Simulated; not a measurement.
Run report: HfO₂, geometry relaxation (part 1 of 2)

- system: HfO₂ (24 atoms in the cell)
- method: DFT PBE, scalar-relativistic, plane waves, PAW, no spin polarisation

The structure derives from a Materials Project entry. It belongs to a series of runs on one base structure; here: the perfect supercell shaken and relaxed.

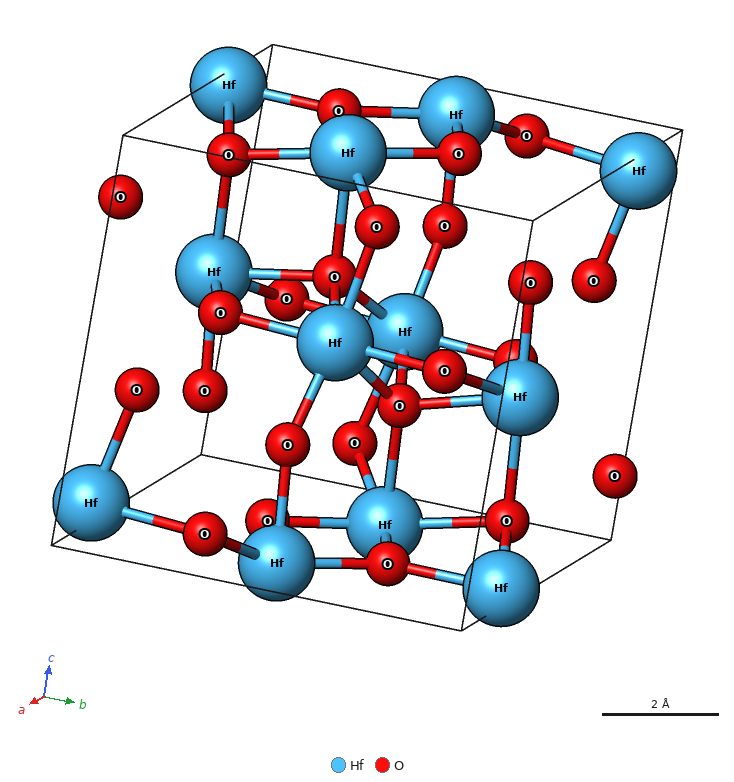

Figure 1. The input geometry (ball-and-stick view of the cell of the calculation, seen slightly off an axis). An atom can appear more than once, as a periodic image.

## Input
```yaml
crystal:
  lattice:
    - [4.2677985334, 0.0, 5.2715318497]
    - [-5.1609175396, 5.2121208449, 0.0053571393]
    - [-5.1609175396, -5.2121208449, 0.0053571393]
  atoms:
    - { symbol: Hf, position: [0.6995098707, 0.947959473, 0.49206285] }
    - { symbol: Hf, position: [0.7091655971, 0.4455713004, 0.9861497886] }
    - { symbol: Hf, position: [0.7881047036, 0.009438039, 0.0589360844] }
    - { symbol: Hf, position: [0.7925196494, 0.519304279, 0.5569399561] }
    - { symbol: Hf, position: [0.3020382275, 0.5560200839, 0.0120448118] }
    - { symbol: Hf, position: [0.2955520983, 0.0485334401, 0.5199683266] }
    - { symbol: Hf, position: [0.21675267, 0.4969402989, 0.4512473056] }
    - { symbol: Hf, position: [0.205428786, 0.9777066567, 0.9411233798] }
    - { symbol: O, position: [0.9914789019, 0.1353206408, 0.4056020283] }
    - { symbol: O, position: [0.961442496, 0.6239268578, 0.8984199249] }
    - { symbol: O, position: [0.532724263, 0.6150846544, 0.3658577913] }
    - { symbol: O, position: [0.5256291939, 0.1083899914, 0.8698820426] }
    - { symbol: O, position: [0.018272133, 0.3631065638, 0.107425496] }
    - { symbol: O, position: [0.0242478003, 0.8613779618, 0.6095466271] }
    - { symbol: O, position: [0.4940043026, 0.9031840495, 0.1357634525] }
    - { symbol: O, position: [0.4771181714, 0.391587037, 0.621317564] }
    - { symbol: O, position: [0.3429407185, 0.8099860226, 0.472189723] }
    - { symbol: O, position: [0.3439227285, 0.2923399086, 0.9756359473] }
    - { symbol: O, position: [0.1519412157, 0.528552581, 0.7007849587] }
    - { symbol: O, position: [0.1556642994, 0.0324431339, 0.1972317079] }
    - { symbol: O, position: [0.6522646403, 0.6899343872, 0.0222002707] }
    - { symbol: O, position: [0.6539259677, 0.1934141103, 0.5313526704] }
    - { symbol: O, position: [0.8480869526, 0.9721755079, 0.8098686816] }
    - { symbol: O, position: [0.8307092817, 0.4616419774, 0.3044008924] }
basis:
  ecutwfc: 420
  xc_grid: 2
kpoints:
  mp_grid: { grid: [2, 2, 2], shift: [0.5, 0.5, 0.5] }
hamiltonian:
  xc: pbe
scf:
  occupations: { method: gaussian, width: 0.02 }
output:
  forces: true
  stress: false
  eigenvalues: true
relax:
  adjacent_minimum: "off"
  f_tol: 0.03
  max_steps: 25
```

Run on 8 threads of Arm Neoverse V1, 24 GiB of memory available, shared host.

Command:
```bash
dft run input.yaml --threads 8 --pin off --max-ram 16384MiB --backend cpu --events-out ev --progress --plain --runs-dir out
```

## Output
```
Engine: dft, aarch64-unknown-linux-gnu
Pseudopotentials: kind: paw
Pseudopotential: Hf, paw, valence charge 26, recommended cutoff 420 eV (normal), Hf.paw
Pseudopotential: O, paw, valence charge 6, recommended cutoff 420 eV (normal), O.paw
Functional definition: PBE
  parameter kappa = 0.804
  parameter beta = 0.06672455060314922
  exchange = pbe_x(kappa = kappa, mu = beta*pi^2/3)
  correlation = pbe_c(beta = beta)
Crystal: 24 atoms, lattice volume = 283.840 Å³
Basis set: ecut = 420 eV, 5549 PW (Γ), exchange–correlation on 96×100×100 points (8 copies of the dense FFT grid, shifted against one another)
Bands: 183, of which v1, the nominal top of the filled ones, is band 152 counted from 1 (151 counted from 0)
Symmetry: 1 space group operations
Space group: P1 (ITA 1), of the structure as read, at distance tolerance 6.6e-5 Å
k-points: 4 of 8 (time reversal used)
Non-local potential: Hf, projectors of the file, l = 0: 3, l = 1: 2, l = 2: 2, l = 3: 3
Non-local potential: O, projectors of the file, l = 0: 2, l = 1: 2, l = 2: 1
PAW form: soft (Blöchl's): semilocal exchange-correlation on the pseudo side does not see the compensation charge
PAW one-centre angular grid: Hf, 590 points (default); XC on 64 Gauss nodes
PAW one-centre angular grid: O, 110 points (default); XC on 64 Gauss nodes
Initial density: superposition of atomic densities (neutral atoms: chi_scale 0, normalization atom), corrected by the library's trained network
Initial wavefunctions: pseudopotential atomic-orbital guess
Functional: x = pbe(κ = 0.804, μ = 0.2195149727645171), c = pbe(β = 0.06672455060314922)
SCF iter   1: F=—  HF=-134892.577701 eV  |F-HF|=—  |Δ(HF+E_count)|=         —  Δρ=2.97e-3  dr2=1.22e-2  ethr=1.77e-3  ⟨swp⟩=6.0  Hψ=2220  notcnv=0  defer=68
preconditioner: auto → Resta (q_TF=auto, 2.760 Å⁻¹)  ε∞=5.3  [insulator: Δε(μ)=4.244 eV  Ē_g=18.006 eV  σ=0.020 eV  W_gap=1.00  n_scr=104 (ndim 8)  ℏωp=37.4 eV  f_vac=0.081  D(μ)=0.00/eV (n_scr^D=0)  ε∞_Penn≈5.3]
SCF iter   2: F=—  HF=-134892.579772 eV  |F-HF|=—  |Δ(HF+E_count)|=   2.07e-3  Δρ=1.54e-3  dr2=2.78e-3  ethr=4.02e-6  ⟨swp⟩=2.0  Hψ=1349  notcnv=0  defer=99
SCF iter   3: F=—  HF=-134892.581281 eV  |F-HF|=—  |Δ(HF+E_count)|=   1.51e-3  Δρ=5.72e-4  dr2=7.29e-4  ethr=9.16e-7  ⟨swp⟩=2.0  Hψ=1117  notcnv=0  defer=99
SCF iter   4: F=—  HF=-134892.581458 eV  |F-HF|=—  |Δ(HF+E_count)|=   1.77e-4  Δρ=1.26e-4  dr2=4.42e-5  ethr=2.40e-7  ⟨swp⟩=2.0  Hψ=1113  notcnv=0  defer=99
iter 5 did not close the SCF: its close was put off for the readings that it lacked (scf_convergence_deferred on its scf_iter line)
SCF iter   5: F=-134892.581477 eV  HF=-134892.581480 eV  |F-HF|=3.41e-6  |Δ(HF+E_count)|=   2.19e-5  Δρ=5.16e-5  dr2=8.60e-6  ethr=1.45e-8  ⟨swp⟩=2.0  Hψ=1049  notcnv=0  defer=99
SCF iter   6: F=-134892.581480 eV  HF=-134892.581482 eV  |F-HF|=1.37e-6  |Δ(HF+E_count)|=   1.54e-6  Δρ=2.31e-5  dr2=1.55e-6  ethr=2.83e-9  ⟨swp⟩=9.0  Hψ=3522  notcnv=0
SCF 1 converged in 6 iterations: F = -134892.581480 eV  dr2 = 1.55e-6
  greatest PAW one-centre occupation: 0.999 electrons in one spin orbital (limit 2), on the Hf atom at site 3 (counted from 0), in its partial waves of l = 0
relax step   1: F+E_penalty+E_count = -134892.58148022 eV  Δ(F+E_penalty+E_count) = +0.000e0 eV  max|allowed force component| = 2.260e0 eV/Å  Δτ_max = 0.0000 Å  (6 SCF iters, dr2 threshold 2.25e-5 eV, accepted)
Initial density: handed on by an earlier stage of this run
Initial wavefunctions: those handed on with the density
iter 1 solved again at ethr=2.57e-4 eV; its pass at ethr=3.10e-3 eV (dr2=7.82e-1 eV) is discarded
SCF iter   1: F=—  HF=-134893.290386 eV  |F-HF|=—  |Δ(HF+E_count)|=         —  Δρ=2.11e-2  dr2=7.83e-1  ethr=2.57e-4  ⟨swp⟩=1.0  Hψ=2526  notcnv=0  defer=102
preconditioner: auto → Resta (q_TF=auto, 2.760 Å⁻¹)  ε∞=5.3  [insulator: Δε(μ)=4.173 eV  Ē_g=18.001 eV  σ=0.020 eV  W_gap=1.00  n_scr=104 (ndim 8)  ℏωp=37.4 eV  f_vac=0.082  D(μ)=0.00/eV (n_scr^D=0)  ε∞_Penn≈5.3]
SCF iter   2: F=—  HF=-134893.130882 eV  |F-HF|=—  |Δ(HF+E_count)|=   1.60e-1  Δρ=9.84e-3  dr2=1.20e-1  ethr=2.57e-4  ⟨swp⟩=2.8  Hψ=1236  notcnv=0  defer=102
SCF iter   3: F=—  HF=-134893.109867 eV  |F-HF|=—  |Δ(HF+E_count)|=   2.10e-2  Δρ=3.61e-3  dr2=1.98e-2  ethr=3.94e-5  ⟨swp⟩=3.0  Hψ=1250  notcnv=0  defer=102
SCF iter   4: F=—  HF=-134893.108273 eV  |F-HF|=—  |Δ(HF+E_count)|=   1.59e-3  Δρ=9.52e-4  dr2=1.82e-3  ethr=6.51e-6  ⟨swp⟩=2.0  Hψ=1180  notcnv=0  defer=102
SCF iter   5: F=—  HF=-134893.108590 eV  |F-HF|=—  |Δ(HF+E_count)|=   3.17e-4  Δρ=2.53e-4  dr2=1.94e-4  ethr=5.99e-7  ⟨swp⟩=2.0  Hψ=1107  notcnv=0  defer=102
SCF iter   6: F=—  HF=-134893.108601 eV  |F-HF|=—  |Δ(HF+E_count)|=   1.08e-5  Δρ=1.33e-4  dr2=5.42e-5  ethr=3.29e-8  ⟨swp⟩=9.8  Hψ=3902  notcnv=0
SCF iter   7: F=-134893.108597 eV  HF=-134893.108601 eV  |F-HF|=4.11e-6  |Δ(HF+E_count)|=   4.57e-9  Δρ=6.57e-5  dr2=1.25e-5  ethr=1.78e-8  ⟨swp⟩=6.0  Hψ=2570  notcnv=0
SCF 2 converged in 7 iterations: F = -134893.108597 eV  dr2 = 1.25e-5
  greatest PAW one-centre occupation: 0.999 electrons in one spin orbital (limit 2), on the Hf atom at site 6 (counted from 0), in its partial waves of l = 0
relax step   2: F+E_penalty+E_count = -134893.10859664 eV  Δ(F+E_penalty+E_count) = -5.271e-1 eV  max|allowed force component| = 1.088e0 eV/Å  Δτ_max = 0.1476 Å  (7 SCF iters, dr2 threshold 1.00e-4 eV, accepted)
SCF iter   1: F=—  HF=-134893.498331 eV  |F-HF|=—  |Δ(HF+E_count)|=         —  Δρ=1.25e-2  dr2=2.37e-1  ethr=1.01e-3  ⟨swp⟩=4.0  Hψ=1516  notcnv=0  defer=102
preconditioner: auto → Resta (q_TF=auto, 2.760 Å⁻¹)  ε∞=5.3  [insulator: Δε(μ)=4.323 eV  Ē_g=18.041 eV  σ=0.020 eV  W_gap=1.00  n_scr=104 (ndim 8)  ℏωp=37.4 eV  f_vac=0.084  D(μ)=0.00/eV (n_scr^D=0)  ε∞_Penn≈5.3]
SCF iter   2: F=—  HF=-134893.446326 eV  |F-HF|=—  |Δ(HF+E_count)|=   5.20e-2  Δρ=6.26e-3  dr2=4.91e-2  ethr=7.79e-5  ⟨swp⟩=2.0  Hψ=866  notcnv=0  defer=102
SCF iter   3: F=—  HF=-134893.436788 eV  |F-HF|=—  |Δ(HF+E_count)|=   9.54e-3  Δρ=1.88e-3  dr2=6.51e-3  ethr=1.62e-5  ⟨swp⟩=3.0  Hψ=1236  notcnv=0  defer=102
SCF iter   4: F=—  HF=-134893.435715 eV  |F-HF|=—  |Δ(HF+E_count)|=   1.07e-3  Δρ=5.17e-4  dr2=5.56e-4  ethr=2.14e-6  ⟨swp⟩=2.0  Hψ=1130  notcnv=0  defer=102
SCF iter   5: F=—  HF=-134893.435768 eV  |F-HF|=—  |Δ(HF+E_count)|=   5.28e-5  Δρ=1.27e-4  dr2=4.82e-5  ethr=2.44e-8  ⟨swp⟩=10.2  Hψ=3750  notcnv=0
SCF iter   6: F=-134893.435761 eV  HF=-134893.435770 eV  |F-HF|=9.60e-6  |Δ(HF+E_count)|=   2.21e-6  Δρ=7.06e-5  dr2=1.28e-5  ethr=1.58e-8  ⟨swp⟩=6.8  Hψ=2770  notcnv=0
SCF 3 converged in 6 iterations: F = -134893.435761 eV  dr2 = 1.28e-5
  greatest PAW one-centre occupation: 0.999 electrons in one spin orbital (limit 2), on the Hf atom at site 1 (counted from 0), in its partial waves of l = 0
relax step   3: F+E_penalty+E_count = -134893.43576067 eV  Δ(F+E_penalty+E_count) = -3.272e-1 eV  max|allowed force component| = 6.319e-2 eV/Å  Δτ_max = 0.0928 Å  (6 SCF iters, dr2 threshold 7.40e-5 eV, accepted)
SCF iter   1: F=—  HF=-134893.438536 eV  |F-HF|=—  |Δ(HF+E_count)|=         —  Δρ=1.33e-3  dr2=2.39e-3  ethr=2.67e-5  ⟨swp⟩=3.0  Hψ=1371  notcnv=0  defer=102
preconditioner: auto → Resta (q_TF=auto, 2.760 Å⁻¹)  ε∞=5.3  [insulator: Δε(μ)=4.315 eV  Ē_g=18.025 eV  σ=0.020 eV  W_gap=1.00  n_scr=104 (ndim 8)  ℏωp=37.4 eV  f_vac=0.083  D(μ)=0.00/eV (n_scr^D=0)  ε∞_Penn≈5.3]
SCF iter   2: F=—  HF=-134893.438367 eV  |F-HF|=—  |Δ(HF+E_count)|=   1.69e-4  Δρ=7.31e-4  dr2=7.84e-4  ethr=7.86e-7  ⟨swp⟩=1.0  Hψ=844  notcnv=0  defer=102
SCF iter   3: F=—  HF=-134893.438401 eV  |F-HF|=—  |Δ(HF+E_count)|=   3.45e-5  Δρ=1.66e-4  dr2=6.70e-5  ethr=2.58e-7  ⟨swp⟩=2.0  Hψ=1189  notcnv=0  defer=102
SCF iter   4: F=—  HF=-134893.438477 eV  |F-HF|=—  |Δ(HF+E_count)|=   7.60e-5  Δρ=6.12e-5  dr2=1.07e-5  ethr=2.21e-8  ⟨swp⟩=2.0  Hψ=1238  notcnv=0  defer=102
SCF iter   5: F=—  HF=-134893.438479 eV  |F-HF|=—  |Δ(HF+E_count)|=   1.84e-6  Δρ=2.38e-5  dr2=1.43e-6  ethr=3.52e-9  ⟨swp⟩=2.0  Hψ=1073  notcnv=0  defer=102
SCF iter   6: F=—  HF=-134893.438480 eV  |F-HF|=—  |Δ(HF+E_count)|=   5.92e-7  Δρ=1.15e-5  dr2=3.22e-7  ethr=4.72e-10  ⟨swp⟩=2.0  Hψ=1110  notcnv=0  defer=102
SCF iter   7: F=-134893.438480 eV  HF=-134893.438480 eV  |F-HF|=2.04e-8  |Δ(HF+E_count)|=   7.58e-8  Δρ=2.90e-6  dr2=2.52e-8  ethr=3.29e-11  ⟨swp⟩=9.5  Hψ=3333  notcnv=0
SCF 4 converged in 7 iterations: F = -134893.438480 eV  dr2 = 2.52e-8
relax step   4: F+E_penalty+E_count = -134893.43847963 eV  Δ(F+E_penalty+E_count) = -2.719e-3 eV  max|allowed force component| = 8.895e-3 eV/Å  Δτ_max = 0.0187 Å  (7 SCF iters, accepted)
```

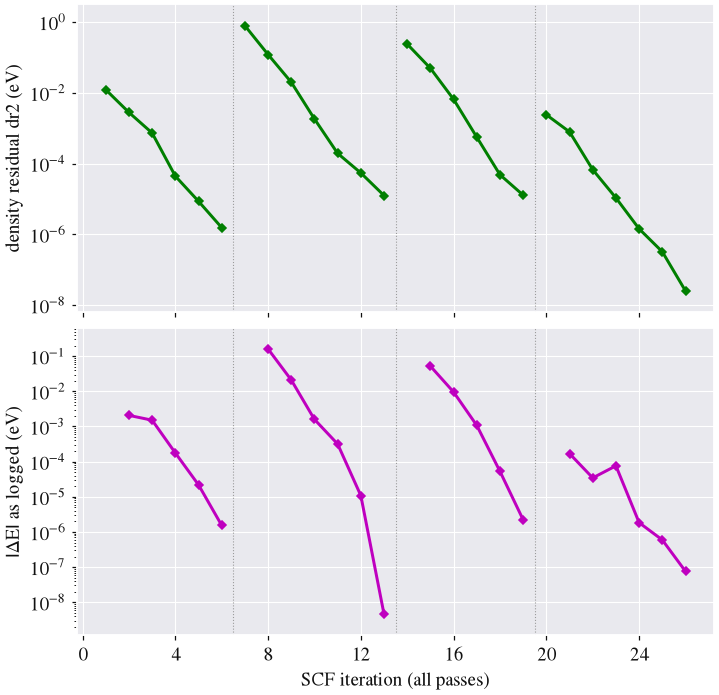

Figure 2. Convergence of the self-consistent field: density residual dr2 and size of the energy change against the SCF iteration. The dotted lines part the SCF passes of the relaxation: geometry steps, rejected trials and re-solves on a re-selected basis. The passes take 6, 7, 6 and 7 iterations.

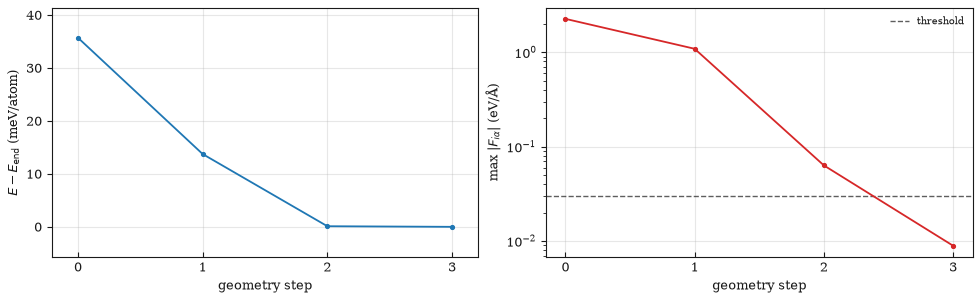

Figure 3. Progress of the relaxation, step by step (the first geometry is step 0 here and step 1 in the log).

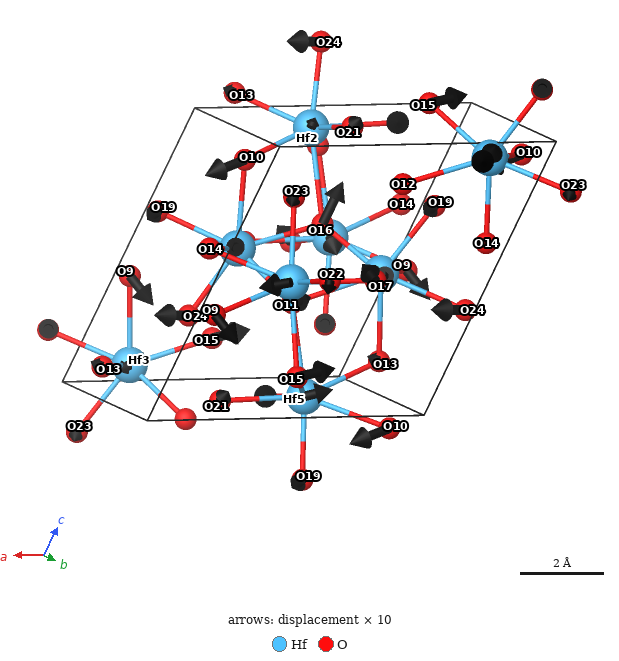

Figure 4. The starting structure with the displacements as black arrows, magnified 10 times (ball-and-stick view of the cell of the calculation, with bonded neighbours outside it, seen at an oblique angle). The energy falls by 35.7 meV per atom in 3 geometry steps. The largest force component goes from 2.3 to 0.0089 eV/Å. The largest moves, 0.12 Å, are those of O10 and O16. By element the largest moves are O 0.12 Å, Hf 0.09 Å. The lattice vectors keep their values. Among the contacts that change: Hf2–O10 2.016 → 2.155 Å, Hf3–O15 2.129 → 2.267 Å, Hf6–O17 1.968 → 2.071 Å, Hf5–O10 2.367 → 2.266 Å. Among the angles that change: Hf4–O10–Hf8 98.4° → 104.0°, Hf5–O10–Hf8 94.7° → 99.5°, Hf2–O18–Hf5 99.7° → 104.5°. The space group (tolerance 0.01 Å) goes from P1 (No. 1) to P2_1/c (No. 14). (Atoms are counted from 1 in the order of the input.)

```
SCF converged after 7 iterations
Free energy (F): -134893.438480 eV
Harris-Foulkes:  -134893.438480 eV  (|F-HF|=2.04e-8)
Internal energy: -134893.438480 eV  (E = F + TS)
E sigma→0 (E₀):  -134893.438480 eV
Fermi energy:    15.809570 eV
--- Per-component energies (eV) ---
  E_band       = -131.806673
  E_kinetic    = 6167.121062
  E_local      = -49781.456834  (includes V_loc(G=0)·N_el)
  E_nonlocal   = -9176.846686
  E_hartree    = 22731.434612
  E_xc         = -3579.703847
  E_vxc        = -3634.835259  (∫ρ·V_xc dr)
  E_paw        = -57945.627610  (= ΣΔE_a)
  E_vpaw       = 10831.302465  (= ΣTr[D̂ρ^β])
  E_aug_tail   = 0.039720  (compensation charges beyond the density's cutoff)
  E_ewald      = -43308.398897
  E_smearing   = -0.000000  (= −TS)
  E_closure    = 0.000000  (closes the sum)
  Σ components = -134893.438480   (vs F -134893.438480, Δ=0.00e0)
--- Forces (eV/Å), atoms counted from 1 ---
  atom   1  Hf    -0.00017366    -0.00506683     0.00017201
  atom   2  Hf     0.00004569    -0.00499627    -0.00328407
  atom   3  Hf     0.00351969    -0.00460817     0.00233162
  atom   4  Hf     0.00061021    -0.00650463    -0.00163575
  atom   5  Hf    -0.00166213     0.00235288     0.00326417
  atom   6  Hf    -0.00101321     0.00643092     0.00145935
  atom   7  Hf     0.00407169     0.00889467     0.00036466
  atom   8  Hf     0.00164525     0.00421965    -0.00183349
  atom   9  O     -0.00049546     0.00156013     0.00066932
  atom  10  O      0.00204282     0.00157551    -0.00550376
  atom  11  O     -0.00125040    -0.00353154     0.00086433
  atom  12  O     -0.00070943    -0.00096678     0.00301613
  atom  13  O     -0.00068388     0.00245054    -0.00052751
  atom  14  O     -0.00264200     0.00015600     0.00135394
  atom  15  O      0.00262098    -0.00044256    -0.00106261
  atom  16  O     -0.00167609     0.00182513    -0.00125223
  atom  17  O      0.00025069    -0.00417368    -0.00242556
  atom  18  O     -0.00512496    -0.00339229    -0.00308624
  atom  19  O      0.00495963    -0.00226797     0.00058758
  atom  20  O      0.00058464    -0.00143089    -0.00253715
  atom  21  O      0.00154784     0.00246099     0.00486955
  atom  22  O     -0.00032331     0.00540462     0.00452371
  atom  23  O     -0.00281658    -0.00118001    -0.00010624
  atom  24  O     -0.00334294     0.00122760    -0.00019292
  max |Σ_I F_I| component: 2.88e-5 eV/Å
--- Band table (eV) ---
  k-point 0: bands = ["-46.7639", "-46.7630", "-46.7624", "-46.7583", "-46.7559", "-46.7517", "-46.7512", "-46.7502", "-15.7314", "-15.7208", "-15.7206", "-15.6903", "-15.6523", "-15.6506", "-15.6505", "-15.6499", "-15.6033", "-15.5978", "-15.5920", "-15.5917", "-15.4839", "-15.4644", "-15.4575", "-15.4573", "-15.4246", "-15.4244", "-15.4002", "-15.3953", "-15.3762", "-15.3549", "-15.3544", "-15.3524", "-3.5237", "-3.4275", "-3.4272", "-3.3264", "-2.8845", "-2.8150", "-2.8146", "-2.7965",
      "-2.6220", "-2.5964", "-2.5961", "-2.4541", "-2.4057", "-2.3724", "-2.3534", "-2.3530", "3.3402", "3.3409", "3.3444", "3.3445", "3.3480", "3.3484", "3.3486", "3.3489", "3.3522", "3.3543", "3.3545", "3.3547", "3.3601", "3.3630", "3.3634", "3.3638", "3.3645", "3.3651", "3.3655", "3.3707", "3.3717", "3.3730", "3.3731", "3.3733", "3.3737", "3.3742", "3.3752", "3.3754", "3.3771", "3.3796", "3.3798", "3.3822",
      "3.3823", "3.3826", "3.3828", "3.3850", "3.3860", "3.3909", "3.3913", "3.3925", "3.3951", "3.3963", "3.3968", "3.3989", "3.4054", "3.4056", "3.4118", "3.4148", "3.4213", "3.4217", "3.4218", "3.4285", "3.4359", "3.4446", "3.4459", "3.4461", "8.8464", "8.8466", "8.9665", "9.0693", "9.3975", "9.4713", "9.5689", "9.5691", "9.6542", "9.7293", "9.7294", "9.7894", "9.8157", "10.0298", "10.0301", "10.4667",
      "10.4936", "10.5438", "10.5441", "10.6785", "10.8789", "10.9544", "10.9549", "11.0064", "11.4018", "11.4891", "11.6540", "11.6548", "11.8027", "11.8398", "11.8408", "11.9242", "11.9344", "12.3671", "12.3694", "12.3697", "12.4668", "12.6194", "12.6200", "12.7214", "12.7981", "12.8644", "12.8646", "12.9340", "13.0365", "13.0366", "13.1483", "13.2836", "18.1093", "18.2886", "18.4536", "18.4544", "18.9160", "18.9447", "19.0053", "19.0059",
      "19.5159", "19.5764", "19.6965", "19.6971", "19.8199", "19.8206", "19.9721", "20.1738", "20.1744", "20.1770", "20.2380", "20.6519", "21.1813", "21.3196", "21.3201", "21.3768", "21.3896", "21.4688", "21.4691", "22.0243", "22.0244", "22.0380", "22.1992"]
```

The PBE relaxation behind this (24 atoms in its input) took 23 s of wall time on 8 threads of Arm Neoverse V1. The machine was shared, and the program was a development build.
